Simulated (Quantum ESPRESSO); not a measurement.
## The states of the two spins in TbPb3

Wanted: the exchange-split electronic structure of TbPb3.

Program: Quantum ESPRESSO 7.5. Level of theory: PBE with U = 7.5 eV on Tb f (atomic projectors); plane waves with SSSP 1.3 efficiency PBE potentials, no spin-orbit coupling. Results are calculated unless marked as measured.

**1. The structure**

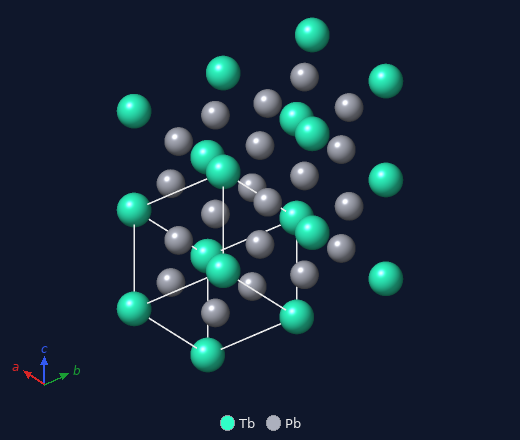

The starting structure, seen from a free direction (terbium teal, lead light grey). 1×2×2 cells are drawn. Some periodic images of atoms are drawn too.

The cell comes from the Crystallography Open Database.

**2. Ground-state run**

This state came out lowest in a comparison of starts that is told elsewhere.

Input file pw.in:

```
&CONTROL
  calculation = 'scf'
  prefix = 'pwscf'
  outdir = './tmp'
  pseudo_dir = './pseudo'
  disk_io = 'low'
/
&SYSTEM
  ibrav = 0
  celldm(1) = 8
  nat = 4
  ntyp = 2
  ecutwfc = 50
  ecutrho = 500
  nbnd = 44
  occupations = 'smearing'
  smearing = 'fd'
  degauss = 0.00073499
  nspin = 2
  starting_magnetization(1) = 0.3158
  starting_magnetization(2) = 0
/
&ELECTRONS
  conv_thr = 8d-09
  electron_maxstep = 150
  mixing_beta = 0.3
/
ATOMIC_SPECIES
Tb    158.9254 Tb.paw.z_19.atompaw.wentzcovitch.v1.2.upf
Pb    207.2000 Pb.pbe-dn-kjpaw_psl.0.2.2.UPF
CELL_PARAMETERS alat
   1.1361978324312    0.0000000000000    0.0000000000000
   0.0000000000000    1.1361978324312    0.0000000000000
   0.0000000000000    0.0000000000000    1.1361978324312
ATOMIC_POSITIONS crystal
Tb      0.0000000000    0.0000000000    0.0000000000
Pb      0.0000000000    0.5000000000    0.5000000000
Pb      0.5000000000    0.0000000000    0.5000000000
Pb      0.5000000000    0.5000000000    0.0000000000
K_POINTS automatic
6 6 6 0 0 0
HUBBARD {atomic}
U Tb-4f 7.5000
```

The run is started by

```
$ OMP_NUM_THREADS=1 mpirun -n 4 pw.x -nk 4 -in pw.in > pw.out
```

What it wrote:

```text
Program PWSCF v.7.5 starts

     file Tb.paw.z_19.atompaw.wentzcovitch.v1.2.upf: wavefunction(s)  6S 0P 5D 0D 4F 0F renormalized
     file Pb.pbe-dn-kjpaw_psl.0.2.2.UPF: wavefunction(s)  6S renormalized
     Message from routine setup:
     using ibrav=0 with symmetry is DISCOURAGED, use correct ibrav instead

     K-points division:     npool     =       4
     Subspace diagonalization in iterative solution of the eigenvalue problem:

     bravais-lattice index     =            0
     lattice parameter (alat)  =       8.0000  a.u.
     unit-cell volume          =     750.9860 (a.u.)^3
     number of atoms/cell      =            4
     number of atomic types    =            2
     number of electrons       =        61.00
     number of Kohn-Sham states=           44
     kinetic-energy cutoff     =      50.0000  Ry
     charge density cutoff     =     500.0000  Ry
     scf convergence threshold =      8.0E-09
     mixing beta               =       0.3000
     number of iterations used =            8  plain     mixing
     Exchange-correlation= SLA  PW   PBX  PBC
                           (   1   4   3   4   0   0   0)
     Hubbard projectors: atomic
     Hubbard parameters of DFT+U (Dudarev formulation) in eV:
     U(Tb-4f) =  7.5000

     Internal variables: lda_plus_u =T, lda_plus_u_kind = 0

     Internal variables: orbital_resolved =F, hub_pot_fix =F, apply_U = F

     celldm(1)=   8.000000  celldm(2)=   0.000000  celldm(3)=   0.000000
     celldm(4)=   0.000000  celldm(5)=   0.000000  celldm(6)=   0.000000

     crystal axes: (cart. coord. in units of alat)
               a(1) = (   1.136198   0.000000   0.000000 )
               a(2) = (   0.000000   1.136198   0.000000 )
               a(3) = (   0.000000   0.000000   1.136198 )

     reciprocal axes: (cart. coord. in units 2 pi/alat)
               b(1) = (  0.880128  0.000000  0.000000 )
               b(2) = (  0.000000  0.880128  0.000000 )
               b(3) = (  0.000000  0.000000  0.880128 )

     PseudoPot. # 1 for Tb read from file:
     Tb.paw.z_19.atompaw.wentzcovitch.v1.2.upf
     Pseudo is Projector augmented-wave + core cor, Zval = 19.0

     PseudoPot. # 2 for Pb read from file:
     Pb.pbe-dn-kjpaw_psl.0.2.2.UPF
     Pseudo is Projector augmented-wave + core cor, Zval = 14.0

     atomic species   valence    mass     pseudopotential
     Tb               19.00   158.92540     Tb( 1.00)
     Pb               14.00   207.20000     Pb( 1.00)

     Starting magnetic structure
     atomic species   magnetization
     Tb              0.316
     Pb              0.000

     48 Sym. Ops., with inversion, found

   Cartesian axes

     site n.     atom                  positions (alat units)
         1        Tb     tau(   1) = (   0.0000000   0.0000000   0.0000000  )
         2        Pb     tau(   2) = (   0.0000000   0.5680989   0.5680989  )
         3        Pb     tau(   3) = (   0.5680989   0.0000000   0.5680989  )
         4        Pb     tau(   4) = (   0.5680989   0.5680989   0.0000000  )

     number of k points=    20  Fermi-Dirac smearing, width (Ry)=  0.0007
                       cart. coord. in units 2pi/alat
        k(    1) = (   0.0000000   0.0000000   0.0000000), wk =   0.0046296
        k(    2) = (   0.0000000   0.0000000   0.1466881), wk =   0.0277778
        k(    3) = (   0.0000000   0.0000000   0.2933761), wk =   0.0277778
        k(    4) = (   0.0000000   0.0000000  -0.4400642), wk =   0.0138889
        k(    5) = (   0.0000000   0.1466881   0.1466881), wk =   0.0555556
        [... 15 further k-points ...]

     Dense  grid:   142009 G-vectors     FFT dimensions: (  72,  72,  72)

     Smooth grid:    35825 G-vectors     FFT dimensions: (  45,  45,  45)

     Generating pointlists ...
     new r_m :   0.3314 (alat units)  2.6513 (a.u.) for type    1
     new r_m :   0.3314 (alat units)  2.6513 (a.u.) for type    2

     Initial potential from superposition of free atoms

     starting charge      60.9885, renormalised to      61.0000

     STARTING HUBBARD OCCUPATIONS:

     =================== HUBBARD OCCUPATIONS ===================
     ------------------------ ATOM    1 ------------------------
     Tr[ns(  1)] (up, down, total) =   7.00000  1.00000  8.00000
     Atomic magnetic moment for atom   1 =   6.00000
     [... lines left out ...]
     Number of occupied Hubbard levels =    8.0000

     Atomic wfc used for Hubbard projectors are NOT orthogonalized

     Starting wfcs are   59 randomized atomic wfcs
     Checking if some PAW data can be deallocated...

     Self-consistent Calculation

     iteration #  1     ecut=    50.00 Ry     beta= 0.30
     Davidson diagonalization with overlap
     ethr =  1.00E-02,  avg # of iterations =  3.6

     =================== HUBBARD OCCUPATIONS ===================
     ------------------------ ATOM    1 ------------------------
     Tr[ns(  1)] (up, down, total) =   7.01521  1.16739  8.18260
     Atomic magnetic moment for atom   1 =   5.84781
     [... lines left out ...]
     Number of occupied Hubbard levels =    8.1826

     Threshold (ethr) on eigenvalues was too large:
     Diagonalizing with lowered threshold

     Davidson diagonalization with overlap
     ethr =  3.03E-04,  avg # of iterations =  6.3

     total energy              =   -3340.18492940 Ry
     estimated scf accuracy    <       0.21861431 Ry

     total magnetization       =     6.45 Bohr mag/cell
     absolute magnetization    =     6.61 Bohr mag/cell

     iteration #  2     ecut=    50.00 Ry     beta= 0.30
     Davidson diagonalization with overlap
     ethr =  3.58E-04,  avg # of iterations =  1.5

     total energy              =   -3340.16334722 Ry
     estimated scf accuracy    <       0.95501074 Ry

     total magnetization       =     5.18 Bohr mag/cell
     absolute magnetization    =     5.30 Bohr mag/cell

     [... further iterations left out ...]

     iteration # 16     ecut=    50.00 Ry     beta= 0.30
     Davidson diagonalization with overlap
     ethr =  3.26E-11,  avg # of iterations =  2.0

     total energy              =   -3340.34572779 Ry
     estimated scf accuracy    <       0.00000001 Ry

     total magnetization       =     5.82 Bohr mag/cell
     absolute magnetization    =     5.98 Bohr mag/cell

     iteration # 17     ecut=    50.00 Ry     beta= 0.30
     Davidson diagonalization with overlap
     ethr =  2.34E-11,  avg # of iterations =  1.0

     Magnetic moment per site  (integrated on atomic sphere of radius R)
     atom   1 (R=0.331)  charge= 17.2301  magn=  5.8574
     atom   2 (R=0.331)  charge= 12.7588  magn= -0.0174
     atom   3 (R=0.331)  charge= 12.7588  magn= -0.0174
     atom   4 (R=0.331)  charge= 12.7588  magn= -0.0174

     End of self-consistent calculation

     =================== HUBBARD OCCUPATIONS ===================
     ------------------------ ATOM    1 ------------------------
     Tr[ns(  1)] (up, down, total) =   7.01465  1.27671  8.29136
     Atomic magnetic moment for atom   1 =   5.73793
     [... lines left out ...]
     Number of occupied Hubbard levels =    8.2914

     [... lines left out ...]
     the Fermi energy is    13.3466 ev

!    total energy              =   -3340.34572779 Ry
     total all-electron energy =   -126020.931125 Ry
     estimated scf accuracy    <          2.3E-09 Ry
     smearing contrib. (-TS)   =      -0.00027572 Ry
     internal energy E=F+TS    =   -3340.34545207 Ry

     The total energy is F=E-TS. E is the sum of the following terms:
     one-electron contribution =    -200.24763024 Ry
     hartree contribution      =     151.68782063 Ry
     xc contribution           =    -159.09281354 Ry
     ewald contribution        =    -473.87709148 Ry
     Hubbard energy            =       0.19927135 Ry
     one-center paw contrib.   =   -2659.01500878 Ry

     total magnetization       =     5.82 Bohr mag/cell
     absolute magnetization    =     5.98 Bohr mag/cell

     convergence has been achieved in  17 iterations

=------------------------------------------------------------------------------=
   JOB DONE.
=------------------------------------------------------------------------------=
```

Wall time 2.2 min (4 MPI ranks of Arm Neoverse V1, shared host); peak memory 1.9 GiB.

Spin moment in the atom's sphere by atom:

```csv
atom,spin moment in the atom's sphere (μB)
Tb1,5.86
Pb2,-0.02
Pb3,-0.02
Pb4,-0.02
```

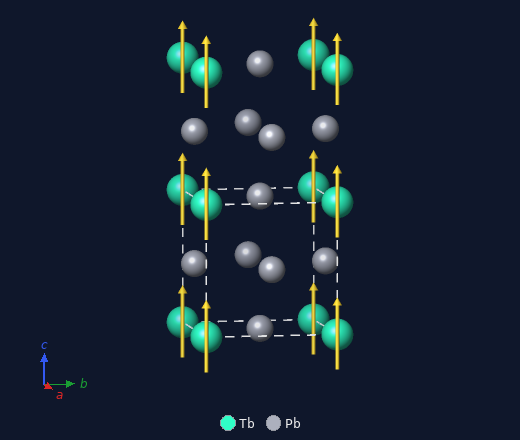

Spin moment in the atom's sphere as arrows, the longest 5.86 μB. Up and down stand for the sign. Arrows give size and sign along the axis of quantisation, drawn up and down the page. 1×1×2 cells are drawn. Some periodic images of atoms are drawn too.

Read from the output:

| Item | Value |
| --- | --- |
| smearing term TS | 0.003751 eV |
| magnetization | 5.819 μB |
| absolute magnetization | 5.978 μB |
| final state | ferromagnetic |

**3. Post-processing**

Input file projwfc.in:

```
&PROJWFC
  prefix = 'pwscf'
  outdir = './tmp'
  filpdos = 'pdos'
  ngauss = 0
  degauss = 0.01
  DeltaE = 0.05
  Emin = 4.35
  Emax = 18.35
/
```

The run is started by

```
$ OMP_NUM_THREADS=1 mpirun -n 4 projwfc.x -nk 4 -in projwfc.in > projwfc.out
```

What it wrote:

```text
[banner, memory and clock lines left out]
Program PROJWFC v.7.5 starts

     [... lines left out ...]
     file Tb.paw.z_19.atompaw.wentzcovitch.v1.2.upf: wavefunction(s)  6S 0P 5D 0D 4F 0F renormalized
     file Pb.pbe-dn-kjpaw_psl.0.2.2.UPF: wavefunction(s)  6S renormalized

     IMPORTANT: XC functional enforced from input :
     Exchange-correlation= PBE
                           (   1   4   3   4   0   0   0)
     Any further DFT definition will be discarded
     Please, verify this is what you really want

     G-vector sticks info

     Gaussian broadening (read from input): ngauss,degauss=   0    0.010000

     Calling projwave ....

  Problem Sizes
  natomwfc =           59
  nbnd     =           44
  nkstot   =           40
  npwx     =         4508
  nkb      =           86

     Atomic states used for projection
     (read from pseudopotential files):

     state #   1: atom   1 (Tb ), wfc  1 (l=0 m= 1)
     state #   2: atom   1 (Tb ), wfc  2 (l=0 m= 1)
     state #   3: atom   1 (Tb ), wfc  3 (l=1 m= 1)
     state #   4: atom   1 (Tb ), wfc  3 (l=1 m= 2)
     state #   5: atom   1 (Tb ), wfc  3 (l=1 m= 3)
     state #   6: atom   1 (Tb ), wfc  4 (l=1 m= 1)
     state #   7: atom   1 (Tb ), wfc  4 (l=1 m= 2)
     state #   8: atom   1 (Tb ), wfc  4 (l=1 m= 3)
     state #   9: atom   1 (Tb ), wfc  5 (l=2 m= 1)
     state #  10: atom   1 (Tb ), wfc  5 (l=2 m= 2)
     state #  11: atom   1 (Tb ), wfc  5 (l=2 m= 3)
     state #  12: atom   1 (Tb ), wfc  5 (l=2 m= 4)
     state #  13: atom   1 (Tb ), wfc  5 (l=2 m= 5)
     state #  14: atom   1 (Tb ), wfc  6 (l=2 m= 1)
     state #  15: atom   1 (Tb ), wfc  6 (l=2 m= 2)
     state #  16: atom   1 (Tb ), wfc  6 (l=2 m= 3)
     state #  17: atom   1 (Tb ), wfc  6 (l=2 m= 4)
     state #  18: atom   1 (Tb ), wfc  6 (l=2 m= 5)
     state #  19: atom   1 (Tb ), wfc  7 (l=3 m= 1)
     state #  20: atom   1 (Tb ), wfc  7 (l=3 m= 2)
     state #  21: atom   1 (Tb ), wfc  7 (l=3 m= 3)
     state #  22: atom   1 (Tb ), wfc  7 (l=3 m= 4)
     state #  23: atom   1 (Tb ), wfc  7 (l=3 m= 5)
     state #  24: atom   1 (Tb ), wfc  7 (l=3 m= 6)
     state #  25: atom   1 (Tb ), wfc  7 (l=3 m= 7)
     state #  26: atom   1 (Tb ), wfc  8 (l=3 m= 1)
     state #  27: atom   1 (Tb ), wfc  8 (l=3 m= 2)
     state #  28: atom   1 (Tb ), wfc  8 (l=3 m= 3)
     state #  29: atom   1 (Tb ), wfc  8 (l=3 m= 4)
     state #  30: atom   1 (Tb ), wfc  8 (l=3 m= 5)
     state #  31: atom   1 (Tb ), wfc  8 (l=3 m= 6)
     state #  32: atom   1 (Tb ), wfc  8 (l=3 m= 7)
     state #  33: atom   2 (Pb ), wfc  1 (l=0 m= 1)
     state #  34: atom   2 (Pb ), wfc  2 (l=1 m= 1)
     state #  35: atom   2 (Pb ), wfc  2 (l=1 m= 2)
     state #  36: atom   2 (Pb ), wfc  2 (l=1 m= 3)
     state #  37: atom   2 (Pb ), wfc  3 (l=2 m= 1)
     state #  38: atom   2 (Pb ), wfc  3 (l=2 m= 2)
     state #  39: atom   2 (Pb ), wfc  3 (l=2 m= 3)
     state #  40: atom   2 (Pb ), wfc  3 (l=2 m= 4)
     state #  41: atom   2 (Pb ), wfc  3 (l=2 m= 5)
     state #  42: atom   3 (Pb ), wfc  1 (l=0 m= 1)
     state #  43: atom   3 (Pb ), wfc  2 (l=1 m= 1)
     state #  44: atom   3 (Pb ), wfc  2 (l=1 m= 2)
     state #  45: atom   3 (Pb ), wfc  2 (l=1 m= 3)
     state #  46: atom   3 (Pb ), wfc  3 (l=2 m= 1)
     state #  47: atom   3 (Pb ), wfc  3 (l=2 m= 2)
     state #  48: atom   3 (Pb ), wfc  3 (l=2 m= 3)
     state #  49: atom   3 (Pb ), wfc  3 (l=2 m= 4)
     state #  50: atom   3 (Pb ), wfc  3 (l=2 m= 5)
     state #  51: atom   4 (Pb ), wfc  1 (l=0 m= 1)
     state #  52: atom   4 (Pb ), wfc  2 (l=1 m= 1)
     state #  53: atom   4 (Pb ), wfc  2 (l=1 m= 2)
     state #  54: atom   4 (Pb ), wfc  2 (l=1 m= 3)
     state #  55: atom   4 (Pb ), wfc  3 (l=2 m= 1)
     state #  56: atom   4 (Pb ), wfc  3 (l=2 m= 2)
     state #  57: atom   4 (Pb ), wfc  3 (l=2 m= 3)
     state #  58: atom   4 (Pb ), wfc  3 (l=2 m= 4)
     state #  59: atom   4 (Pb ), wfc  3 (l=2 m= 5)

 [... projections of the bands left out ...]

Lowdin Charges:

     Atom #   1: total charge =  19.3713, s =  2.3665, p =  6.1877, d =  2.2041, f =  8.6129
                 spin up      =  12.6382, s =  1.1923,
                 spin up      =  12.6382, p =  3.0972, pz=  1.0324, px=  1.0324, py=  1.0324,
                 spin up      =  12.6382, d =  1.1923, dz2=  0.2177, dxz=  0.2523, dyz=  0.2523, dx2-y2=  0.2177, dxy=  0.2523,
                 spin up      =  12.6382, f =  7.1564, fz3=  1.0149, fxz2=  1.0238, fyz2=  1.0238, fzx2-zy2=  1.0291, fxyz=  1.0244, fx3-3xy2=  1.0202, f3yx2-y3=  1.0202,
                 spin down    =   6.7331, s =  1.1742,
                 spin down    =   6.7331, p =  3.0906, pz=  1.0302, px=  1.0302, py=  1.0302,
                 spin down    =   6.7331, d =  1.0118, dz2=  0.1842, dxz=  0.2145, dyz=  0.2145, dx2-y2=  0.1842, dxy=  0.2145,
                 spin down    =   6.7331, f =  1.4565, fz3=  0.0234, fxz2=  0.2923, fyz2=  0.2923, fzx2-zy2=  0.4536, fxyz=  0.0256, fx3-3xy2=  0.1847, f3yx2-y3=  0.1847,
                 polarization =   5.9050, s =  0.0181, p =  0.0066, d =  0.1805, f =  5.6999
     Atom #   2: total charge =  13.8500, s =  1.6550, p =  2.4203, d =  9.7746, f =  0.0000
                 spin up      =   6.9111, s =  0.8294,
                 spin up      =   6.9111, p =  1.1941, pz=  0.4263, px=  0.3415, py=  0.4263,
                 spin up      =   6.9111, d =  4.8877, dz2=  0.9827, dxz=  0.9876, dyz=  0.9482, dx2-y2=  0.9815, dxy=  0.9876,
                 spin up      =   6.9111, f =  0.0000, fz3=  0.0000, fxz2=  0.0000, fyz2=  0.0000, fzx2-zy2=  0.0000, fxyz=  0.0000, fx3-3xy2=  0.0000, f3yx2-y3=  0.0000,
                 spin down    =   6.9389, s =  0.8257,
                 spin down    =   6.9389, p =  1.2263, pz=  0.4436, px=  0.3390, py=  0.4436,
                 spin down    =   6.9389, d =  4.8869, dz2=  0.9825, dxz=  0.9876, dyz=  0.9479, dx2-y2=  0.9814, dxy=  0.9876,
                 spin down    =   6.9389, f =  0.0000, fz3=  0.0000, fxz2=  0.0000, fyz2=  0.0000, fzx2-zy2=  0.0000, fxyz=  0.0000, fx3-3xy2=  0.0000, f3yx2-y3=  0.0000,
                 polarization =  -0.0278, s =  0.0037, p = -0.0322, d =  0.0007, f =  0.0000
     Atom #   3: total charge =  13.8500, s =  1.6550, p =  2.4203, d =  9.7746, f =  0.0000
                 spin up      =   6.9111, s =  0.8294,
                 spin up      =   6.9111, p =  1.1941, pz=  0.4263, px=  0.4263, py=  0.3415,
                 spin up      =   6.9111, d =  4.8877, dz2=  0.9827, dxz=  0.9482, dyz=  0.9876, dx2-y2=  0.9815, dxy=  0.9876,
                 spin up      =   6.9111, f =  0.0000, fz3=  0.0000, fxz2=  0.0000, fyz2=  0.0000, fzx2-zy2=  0.0000, fxyz=  0.0000, fx3-3xy2=  0.0000, f3yx2-y3=  0.0000,
                 spin down    =   6.9389, s =  0.8257,
                 spin down    =   6.9389, p =  1.2263, pz=  0.4436, px=  0.4436, py=  0.3390,
                 spin down    =   6.9389, d =  4.8869, dz2=  0.9825, dxz=  0.9479, dyz=  0.9876, dx2-y2=  0.9814, dxy=  0.9876,
                 spin down    =   6.9389, f =  0.0000, fz3=  0.0000, fxz2=  0.0000, fyz2=  0.0000, fzx2-zy2=  0.0000, fxyz=  0.0000, fx3-3xy2=  0.0000, f3yx2-y3=  0.0000,
                 polarization =  -0.0278, s =  0.0037, p = -0.0322, d =  0.0007, f =  0.0000
     Atom #   4: total charge =  13.8500, s =  1.6550, p =  2.4203, d =  9.7746, f =  0.0000
                 spin up      =   6.9111, s =  0.8294,
                 spin up      =   6.9111, p =  1.1941, pz=  0.3415, px=  0.4263, py=  0.4263,
                 spin up      =   6.9111, d =  4.8877, dz2=  0.9809, dxz=  0.9876, dyz=  0.9876, dx2-y2=  0.9833, dxy=  0.9482,
                 spin up      =   6.9111, f =  0.0000, fz3=  0.0000, fxz2=  0.0000, fyz2=  0.0000, fzx2-zy2=  0.0000, fxyz=  0.0000, fx3-3xy2=  0.0000, f3yx2-y3=  0.0000,
                 spin down    =   6.9389, s =  0.8257,
                 spin down    =   6.9389, p =  1.2263, pz=  0.3390, px=  0.4436, py=  0.4436,
                 spin down    =   6.9389, d =  4.8869, dz2=  0.9808, dxz=  0.9876, dyz=  0.9876, dx2-y2=  0.9831, dxy=  0.9479,
                 spin down    =   6.9389, f =  0.0000, fz3=  0.0000, fxz2=  0.0000, fyz2=  0.0000, fzx2-zy2=  0.0000, fxyz=  0.0000, fx3-3xy2=  0.0000, f3yx2-y3=  0.0000,
                 polarization =  -0.0278, s =  0.0037, p = -0.0322, d =  0.0007, f =  0.0000
     Spilling Parameter:   0.0013
```

Wall time 4.7 s (4 MPI ranks); peak memory 0.42 GiB.

The density of states has structure finer than the step of the table below, so its rows give means over 1 eV, whole bins alone (the curve runs from -9.00 to 5.05 eV). Peaks (eV: height): up -8.5: 17.6, -8.2: 9.55, 4.7: 2.45; down -8.4: 1.59, 0.0: 8, 2.9: 3.44, 3.8: 11.8; Tb1 f up -8.5: 15.9, -8.2: 8.93; Tb1 f down 0.0: 7.24, 3.8: 10; Pb2 p up -2.5: 0.406, -1.0: 0.371, 4.3: 0.459, 4.6: 0.526.

Gaussian broadening of 0.136 eV on the SCF mesh. The density of states by energy, zero at the Fermi level; means over each step; values in states/eV/cell:

```csv
energy (eV),up,down,Tb1 f up,Tb1 f down,Pb2 p up,Pb2 p down
-8,5.04,0.873,4.21,0.00103,0.0400,0.0416
-7,0.540,0.527,0.0330,0.00153,0.0151,0.0139
-6,0.0277,0.00950,0.00123,6.0e-5,2.8e-6,0
-5,0.0168,0.0106,0,0,0.00438,0.00296
-4,0.649,0.602,7.3e-4,0.00116,0.164,0.156
-3,1.04,0.996,7.2e-4,0.00321,0.271,0.265
-2,1.24,1.31,5.4e-4,0.0105,0.272,0.303
-1,1.09,1.14,5.6e-4,0.0670,0.216,0.225
0,1.05,3.63,5.0e-4,2.76,0.199,0.177
1,1.28,1.23,4.4e-4,0.129,0.189,0.199
2,2.12,1.56,3.0e-4,0.0222,0.125,0.147
3,1.66,2.37,1.8e-4,0.180,0.238,0.222
4,1.58,5.44,1.5e-4,3.68,0.295,0.257
```

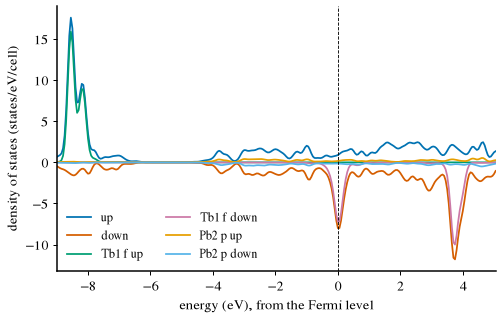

Density of states, plotted against energy. Down spins are drawn negative.

**4. Results**

| Item | Value |
| --- | --- |
| state | ferromagnetic |
| largest moment in a sphere | 5.86 μB |

What this shows: Distinct peaks of the density of states (up) stand at -8.55, -8.20 and 4.65 eV; the one at -8.55 eV is strongest. These are Kohn–Sham states without spin–orbit coupling, on the mesh of the self-consistent run. Open 4f shells have many stationary orbital fillings, so the state need not be the lowest, and spin-only moments miss the orbital part. Degenerate orbitals of a corrected shell are partly filled. Whether a state of lower symmetry lies under this one was not tested; under a U it often does.

[Logs and program files are shortened in this print: banners, set-up blocks, solver, clock and traceback lines can be left out without a mark of their own.]

[Logs are printed without paths, hosts, clocks, repeated set-up lines and the standing remarks that a program may print on its own settings, such as how far it seeks lower states.]

[Hosts, paths, dates, database ids (printed as entryN), source tags and the programs' standing remarks are cut or masked in the printed files.]

[Where a cell is said to come from a database of computed structures, the database is the Materials Project.]
